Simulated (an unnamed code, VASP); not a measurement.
# Cross-check of AlNi3 between VASP and the unnamed code

Aim: how closely do two programs agree when they are given the same cell, functional and k mesh? The cell comes out of the VASP series on this material, whose earlier steps may have relaxed, scaled or displaced it; both programs get it as it stands.

Method: plane waves, with VASP 6.6.1 beside it; single point at PBEsol and band structure at PBEsol, in the unnamed code.

### Step 1. Starting point

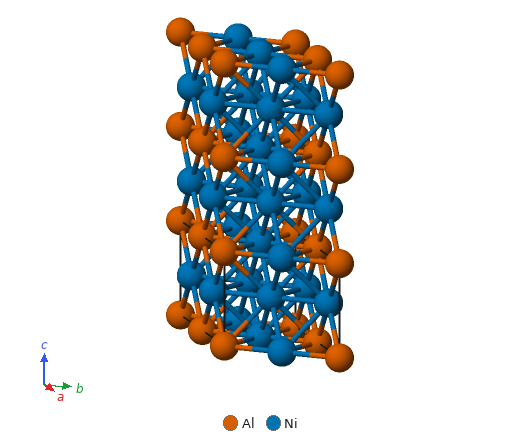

The starting structure, seen slightly off an axis (aluminium orange, nickel blue). 1×1×3 cells are drawn. Some periodic images of atoms are drawn too.

As a file:

```cif
data_structure
_symmetry_space_group_name_H-M 'Pm-3m'
_symmetry_Int_Tables_number 221
_cell_length_a 3.5231
_cell_length_b 3.5231
_cell_length_c 3.5231
_cell_angle_alpha 90.000
_cell_angle_beta 90.000
_cell_angle_gamma 90.000
_cell_volume 43.73
loop_
_atom_site_label
_atom_site_type_symbol
_atom_site_symmetry_multiplicity
_atom_site_Wyckoff_symbol
_atom_site_fract_x
_atom_site_fract_y
_atom_site_fract_z
_atom_site_occupancy
Al1 Al 1 a 0.00000 0.00000 0.00000 1
Ni1 Ni 3 c 0.00000 0.50000 0.50000 1
```

### Step 2. The unnamed code: single point, PBEsol

The unnamed code runs on its default PAW (the set named soft_2) files.

A single point gives forces, pressure and levels at one fixed geometry, so differences don't come from the geometry; what else differs is listed under the comparison.

input.yaml

```yaml
crystal:
  lattice:
    - [7.0461094534, 0.0, 0.0]
    - [3.5230547267, 3.5230547267, 0.0]
    - [0.0, 0.0, 3.5230547267]
  atoms:
    - { symbol: Al, position: [0.0, 0.0, 0.0] }
    - { symbol: Al, position: [0.5, 0.0, 0.0] }
    - { symbol: Ni, position: [0.75, 0.5, 0.5], spin: 1.0 }
    - { symbol: Ni, position: [0.25, 0.5, 0.5], spin: -1.0 }
    - { symbol: Ni, position: [0.25, 0.0, 0.5], spin: 1.0 }
    - { symbol: Ni, position: [0.75, 0.0, 0.5], spin: -1.0 }
    - { symbol: Ni, position: [0.0, 0.5, 0.0], spin: 1.0 }
    - { symbol: Ni, position: [0.5, 0.5, 0.0], spin: -1.0 }
hamiltonian:
  xc: pbesol
  pseudopotentials: { kind: paw }
magnetization:
  spin_polarized: true
kpoints:
  mp_grid: { grid: [6, 6, 6] }
scf:
  occupations: { method: methfessel_paxton, width: 0.2 }
  n_extra_bands: 11
output:
  forces: true
  stress: true
  eigenvalues: true
```

Launch:

```bash
$ dft run input.yaml --threads 4 --pin off --max-ram 9216MiB --backend cpu --events-out ev --progress --plain --runs-dir out
```

Numbers of over 12 decimals in the logs are rounded to 6 here.

The program printed:

```text
scf.n_extra_bands = 11 over 57 filled bands (N_el = 114.0): the run solves 68 bands
Engine: dft, x86_64-unknown-linux-gnu
Pseudopotentials: kind: paw
Pseudopotential: Al, paw, valence charge 3, recommended cutoff 420 eV (normal), Al.paw
Pseudopotential: Ni, paw, valence charge 18, recommended cutoff 420 eV (normal), Ni.paw
Functional definition: PBEsol
  exchange = pbesol_x
  correlation = pbesol_c
Crystal: 8 atoms, lattice volume = 87.456 Å³
Basis set: ecut = 420 eV, 1719 PW (Γ), exchange–correlation on 96×72×48 points (8 copies of the dense FFT grid, shifted against one another)
Bands: 68, of which v1, the nominal top of the filled ones, is band 57 counted from 1 (56 counted from 0)
Symmetry: 4 space group operations
Space group: Pmm2 (ITA 25), of the structure as read, at distance tolerance 4.4e-5 Å
Magnetic group: BNS 25.64 (UNI 162), of the structure as read, at distance tolerance 4.4e-5 Å
k-points: 64 of 216 (time reversal used)
Non-local potential: Al, projectors of the file, l = 0: 2, l = 1: 2, l = 2: 1
Non-local potential: Ni, projectors of the file, l = 0: 3, l = 1: 2, l = 2: 3, l = 3: 1
PAW form: soft (Blöchl's): semilocal exchange-correlation on the pseudo side does not see the compensation charge
PAW frozen core: Al, regenerated for the run's functional, and the local potential with it (the file was generated under x = pbe(κ = 0.804, μ = 0.219515), c = pbe(β = 0.066725))
PAW frozen core: Ni, regenerated for the run's functional, and the local potential with it (the file was generated under x = pbe(κ = 0.804, μ = 0.219515), c = pbe(β = 0.066725))
PAW one-centre angular grid: Al, 110 points (default); XC on 64 Gauss nodes
PAW one-centre angular grid: Ni, 590 points (default); XC on 64 Gauss nodes
Initial density: superposition of atomic densities (chi_scale 0.1, normalization cell)
Starting moments: Σ|m| = 6 μB on 6 of 8 sites
Starting magnetic order: antiferromagnet; a translation exchanges its spin sublattices: spin-degenerate at every k-point
Initial wavefunctions: pseudopotential atomic-orbital guess
Functional: x = pbesol(κ = 0.804, μ = 0.123457), c = pbesol(β = 0.046)
SCF iter   1: F=—  HF=-35877.814671 eV  |F-HF|=—  |Δ(HF+E_count)|=         —  Δρ=1.08e-1 (↑1.08e-1 ↓1.08e-1)  dr2=5.12e0  dr2_m=7.22e0  M=0.000 μB ∫|m|=1.308 μB  β_m=0.30  ethr=3.10e-3  ⟨swp⟩=5.1  Hψ=13618  notcnv=0  defer=15
Mixer restart at iter 1: flushing history
preconditioner: auto → Kerker (q_TF=auto, 2.852 Å⁻¹)  [metal: Δε(μ)=0.002 eV  Ē_g=6.403 eV  σ=0.200 eV  W_gap=0.01  n_scr=38 (ndim 8)  ℏωp=32.3 eV  f_vac=0.000  D(μ)=8.30/eV (n_scr^D=104)]
spin=Collinear: Kerker preconditioning applied to the charge; magnetization (m = ρ↑ − ρ↓) channel mixes plain (no charge-response kernel on spin).
SCF iter   2: F=—  HF=-35876.023228 eV  |F-HF|=—  |Δ(HF+E_count)|=    1.79e0  Δρ=7.47e-2 (↑7.47e-2 ↓7.47e-2)  dr2=6.96e-1  dr2_m=4.20e0  M=0.000 μB ∫|m|=1.044 μB  β_m=0.47  ethr=3.10e-3  ⟨swp⟩=2.0  Hψ=7182  notcnv=0  defer=218
SCF iter   3: F=—  HF=-35879.794138 eV  |F-HF|=—  |Δ(HF+E_count)|=    3.77e0  Δρ=4.85e-2 (↑4.85e-2 ↓4.85e-2)  dr2=6.76e-1  dr2_m=1.75e0  M=0.000 μB ∫|m|=0.646 μB  β_m=0.73  ethr=6.11e-4  ⟨swp⟩=2.1  Hψ=7020  notcnv=0  defer=218
SCF iter   4: F=—  HF=-35882.683662 eV  |F-HF|=—  |Δ(HF+E_count)|=    2.89e0  Δρ=2.91e-2 (↑2.91e-2 ↓2.91e-2)  dr2=1.76e0  dr2_m=1.33e-1  M=0.000 μB ∫|m|=0.166 μB  β_m=0.74  ethr=5.93e-4  ⟨swp⟩=2.0  Hψ=7044  notcnv=0  defer=249
SCF iter   5: F=—  HF=-35882.564976 eV  |F-HF|=—  |Δ(HF+E_count)|=   1.19e-1  Δρ=4.58e-3 (↑4.58e-3 ↓4.58e-3)  dr2=4.35e-2  dr2_m=3.16e-4  M=0.000 μB ∫|m|=0.011 μB  β_m=0.87  ethr=5.93e-4  ⟨swp⟩=2.8  Hψ=8269  notcnv=0  defer=252
SCF iter   6: F=—  HF=-35882.569610 eV  |F-HF|=—  |Δ(HF+E_count)|=   4.63e-3  Δρ=2.97e-3 (↑2.97e-3 ↓2.97e-3)  dr2=2.32e-2  dr2_m=4.75e-4  M=0.000 μB ∫|m|=0.014 μB  β_m=0.78  ethr=3.81e-5  ⟨swp⟩=2.0  Hψ=7076  notcnv=0  defer=251
SCF iter   7: F=—  HF=-35882.567363 eV  |F-HF|=—  |Δ(HF+E_count)|=   2.25e-3  Δρ=2.74e-3 (↑2.74e-3 ↓2.74e-3)  dr2=1.72e-2  dr2_m=2.05e-4  M=0.000 μB ∫|m|=0.009 μB  β_m=0.60  ethr=2.04e-5  ⟨swp⟩=2.0  Hψ=7753  notcnv=0  defer=251
SCF iter   8: F=—  HF=-35882.564481 eV  |F-HF|=—  |Δ(HF+E_count)|=   2.88e-3  Δρ=7.39e-4 (↑7.39e-4 ↓7.39e-4)  dr2=1.29e-3  dr2_m=1.20e-5  M=0.000 μB ∫|m|=0.003 μB  β_m=0.80  ethr=1.51e-5  ⟨swp⟩=2.0  Hψ=5370  notcnv=0  defer=251
SCF iter   9: F=—  HF=-35882.564230 eV  |F-HF|=—  |Δ(HF+E_count)|=   2.51e-4  Δρ=1.16e-4 (↑1.16e-4 ↓1.16e-4)  dr2=3.30e-5  dr2_m=4.38e-8  M=0.000 μB ∫|m|=0.000 μB  β_m=0.89  ethr=1.13e-6  ⟨swp⟩=2.1  Hψ=6426  notcnv=0  defer=251
[...]
iteration 11: the input's own smearing fills from here on; a Gaussian of 0.2 eV has filled iterations ahead of it
[...]
SCF 1 converged in 16 iterations: F = -35882.469017 eV  dr2 = 9.28e-8
  greatest PAW one-centre occupation: 1.001 electrons in one spin orbital (limit 2), on the Ni atom at site 3 (counted from 0), in its partial waves of l = 1
Initial density: read from a saved state, or passed on in memory by an earlier SCF of this step, an earlier step, the calling program or the single point that the run made first
[...]
spin=Collinear: Kerker preconditioning applied to the charge; magnetization (m = ρ↑ − ρ↓) channel mixes plain (no charge-response kernel on spin).
[...]
SCF iter   3: F=—  HF=-35882.488536 eV  |F-HF|=—  |Δ(HF+E_count)|=   5.95e-4  S|Δr|=    0.00e0  Δρ=1.39e-3 (↑1.33e-3 ↓1.39e-3)  dr2=2.58e-3  dr2_m=7.00e-4  M=1.387 μB ∫|m|=1.706 μB  β_m=0.25  ethr=9.05e-9  ⟨swp⟩=3.0  Hψ=18670  notcnv=0
SCF iter   4: F=—  HF=-35882.488602 eV  |F-HF|=—  |Δ(HF+E_count)|=   6.61e-5  S|Δr|=    0.00e0  Δρ=2.79e-4 (↑2.70e-4 ↓2.79e-4)  dr2=2.81e-5  dr2_m=4.22e-5  M=1.430 μB ∫|m|=1.766 μB  β_m=0.41  ethr=9.05e-9  ⟨swp⟩=3.0  Hψ=19100  notcnv=0
SCF iter   5: F=—  HF=-35882.488612 eV  |F-HF|=—  |Δ(HF+E_count)|=   9.83e-6  S|Δr|=    0.00e0  Δρ=1.52e-4 (↑1.02e-4 ↓1.52e-4)  dr2=9.67e-6  dr2_m=7.63e-6  M=1.437 μB ∫|m|=1.779 μB  β_m=0.65  ethr=9.05e-9  ⟨swp⟩=2.0  Hψ=13551  notcnv=0
SCF iter   6: F=—  HF=-35882.488624 eV  |F-HF|=—  |Δ(HF+E_count)|=   1.23e-5  S|Δr|=    0.00e0  Δρ=1.37e-4 (↑1.37e-4 ↓9.55e-5)  dr2=2.37e-5  dr2_m=8.04e-7  M=1.434 μB ∫|m|=1.778 μB  β_m=0.49  ethr=8.48e-9  ⟨swp⟩=2.0  Hψ=13911  notcnv=0
SCF iter   7: F=—  HF=-35882.488621 eV  |F-HF|=—  |Δ(HF+E_count)|=   3.24e-6  S|Δr|=    0.00e0  Δρ=3.17e-5 (↑3.17e-5 ↓2.47e-5)  dr2=3.11e-7  dr2_m=5.12e-7  M=1.434 μB ∫|m|=1.779 μB  β_m=0.71  ethr=8.48e-9  ⟨swp⟩=2.1  Hψ=13530  notcnv=0
SCF iter   8: F=—  HF=-35882.488622 eV  |F-HF|=—  |Δ(HF+E_count)|=   5.29e-7  S|Δr|=    0.00e0  Δρ=5.54e-5 (↑3.35e-5 ↓5.54e-5)  dr2=5.13e-6  dr2_m=2.54e-7  M=1.435 μB ∫|m|=1.781 μB  β_m=0.71  ethr=2.73e-10  ⟨swp⟩=2.0  Hψ=15578  notcnv=0
SCF iter   9: F=—  HF=-35882.488621 eV  |F-HF|=—  |Δ(HF+E_count)|=   2.61e-7  S|Δr|=    0.00e0  Δρ=2.34e-5 (↑1.09e-5 ↓2.34e-5)  dr2=2.00e-7  dr2_m=1.98e-7  M=1.435 μB ∫|m|=1.782 μB  β_m=0.76  ethr=2.73e-10  ⟨swp⟩=2.6  Hψ=15156  notcnv=0
iter 10 did not close the SCF: its close was put off for a magnetic moment that had not settled (scf_convergence_deferred on its scf_iter line)
SCF iter  10: F=-35882.488621 eV  HF=-35882.488621 eV  |F-HF|=2.80e-9  |Δ(HF+E_count)|=   3.70e-8  S|Δr|=    0.00e0  Δρ=3.96e-6 (↑2.97e-6 ↓3.96e-6)  dr2=5.50e-9  dr2_m=8.59e-9  M=1.434 μB ∫|m|=1.780 μB  β_m=0.88  ethr=8.77e-11  ⟨swp⟩=2.3  Hψ=27366  notcnv=0
SCF iter  11: F=-35882.488621 eV  HF=-35882.488621 eV  |F-HF|=6.73e-8  |Δ(HF+E_count)|=   6.06e-9  S|Δr|=    0.00e0  Δρ=6.11e-6 (↑3.59e-6 ↓6.11e-6)  dr2=6.82e-8  dr2_m=1.40e-9  M=1.435 μB ∫|m|=1.781 μB  ethr=4.82e-12  ⟨swp⟩=1.9  Hψ=25085  notcnv=0
SCF 4 converged in 11 iterations: F = -35882.488621 eV  dr2 = 6.82e-8
  greatest PAW one-centre occupation: 1.001 electrons in one spin orbital (limit 2), on the Ni atom at site 4 (counted from 0), in its partial waves of l = 1
WARN: the starting moments were not kept: 3 of 6 ended reversed and 3 kept their direction, counting a site from 0.1 of the cell's largest site moment. The largest reversed, site 7 (counted from 0, in the order of the report's site_moments_mub), started with -1.0 μB and closes at +2.7e-1 μB in its sphere. The starting moments cancel, and the net magnetisation is 1.5e0 μB in size, over 0.1 of its absolute magnetisatio [...]
this state was not tested for a lower state beside it, because cold or Methfessel-Paxton smearing, or corrected tetrahedra, fill the levels in a way that the test cannot read (fill_not_monotonic; see scf.lower_state_search)
SCF converged after 11 iterations
Magnetization: 1.4345 μB (57.7173 up, 56.2827 down)
Absolute magnetization: 1.7816 μB (∫|ρ↑−ρ↓|, with the PAW one-centre terms)
Spin contamination: 0.0182 ħ² per cell (⟨S²⟩ above its minimum at these occupations)
Per-site moments (μB) at R_I (Å): [(-0.016391, 1.027610), (-0.016391, 1.027610), (0.263521, 1.027610), (0.263518, 1.027610), (0.263521, 1.027610), (0.263518, 1.027610), (0.267178, 1.027610), (0.267151, 1.027610)]
Free energy (F): -35882.488621 eV
Harris-Foulkes:  -35882.488621 eV  (|F-HF|=6.73e-8)
Internal energy: -35882.497124 eV  (E = F + TS)
E sigma→0 (E₀):  -35882.490747 eV
Entropy (-TS):   0.008502 eV (1.063 meV/atom)
Fermi energy:    16.298515 eV
Step filling:    the computed levels leave a gap of 0.0000 eV = 0.0 smearing widths at the electron count; against every level under it full and every level over it empty, smearing changes F+E_penalty+E_count by -0.063 meV and its σ→0 estimate by -2.188 meV
--- Per-component energies (eV) ---
  E_band       = -1811.295005
  E_kinetic    = 1759.823029
  E_local      = -23730.293389  (includes V_loc(G=0)·N_el)
  E_nonlocal   = 3839.227819
  E_hartree    = 10098.325807
  E_xc         = -592.488008
  E_vxc        = -723.204046  (∫ρ·V_xc dr)
  E_paw        = -10481.958559  (= ΣΔE_a)
  E_vpaw       = -3153.516330  (= ΣTr[D̂ρ^β])
  E_aug_tail   = 0.003249  (compensation charges beyond the density's cutoff)
  E_ewald      = -16776.359084
  E_core_change = 1.222011  (= ΣΔE_core)
  E_smearing   = 0.008502  (= −TS)
  E_closure    = 0.000000  (closes the sum)
  Σ components = -35882.488621   (vs F -35882.488621, Δ=0.00e0)
--- Forces (eV/Å), atoms counted from 1 ---
  atom   1  Al    -0.00000765    -0.00000765     0.00000000
  atom   2  Al     0.00000765     0.00000765     0.00000000
  atom   3  Ni    -0.00003028     0.00000000     0.00000000
  atom   4  Ni     0.00003027     0.00000001     0.00000000
  atom   5  Ni     0.00000000    -0.00003028     0.00000000
  atom   6  Ni     0.00000001     0.00003027     0.00000000
  atom   7  Ni     0.00000236     0.00000236     0.00000000
  atom   8  Ni    -0.00000235    -0.00000235     0.00000000
  max |Σ_I F_I| component: 5.44e-9 eV/Å
--- Stress (GPa, compression-positive) ---
       -0.612518       0.000000       0.000000
        0.000000      -0.612518       0.000000
        0.000000       0.000000      -0.880967
  P = ⅓ Tr σ = -0.7020 GPa (-7.020 kbar)
--- Band table (eV; the first three rows and the last of 128) ---
  k-point 0 ↑: bands = [... 53 lower, 16.0602, 16.2451, 16.2451, 16.2549, 17.1253, 17.1253, 17.1253, 17.1981, ... 7 higher]
  k-point 1 ↑: bands = [... 53 lower, 15.6863, 15.7505, 15.9343, 16.0838, 16.2552, 17.0263, 17.0263, 18.1279, ... 7 higher]
  k-point 2 ↑: bands = [... 53 lower, 15.5232, 15.6178, 15.8079, 15.9341, 16.2558, 16.4653, 16.4653, 19.8406, ... 7 higher]
  k-point 63 ↓: bands = [... 53 lower, 15.5411, 15.8388, 15.8388, 16.3429, 16.3429, 18.1735, 18.1735, 18.4787, ... 7 higher]
```

Run time: 2.8 min. Hardware: 4 threads of Intel Xeon Platinum 8488C (Sapphire Rapids), shared host; peak memory 2.6 GiB.

The run ends at a pressure of -0.70 GPa.

[end of part 1 of 3]

[Lines on the potential files, build, host, timing and source positions are cut from VASP's logs without a mark.]

[Logs are printed without paths, hosts, clocks, repeated set-up lines and the standing remarks that a program may print on its own settings, such as how far it seeks lower states.]

[Hosts, paths, dates, database ids (printed as entryN), source tags and the programs' standing remarks are cut or masked in the printed files.]
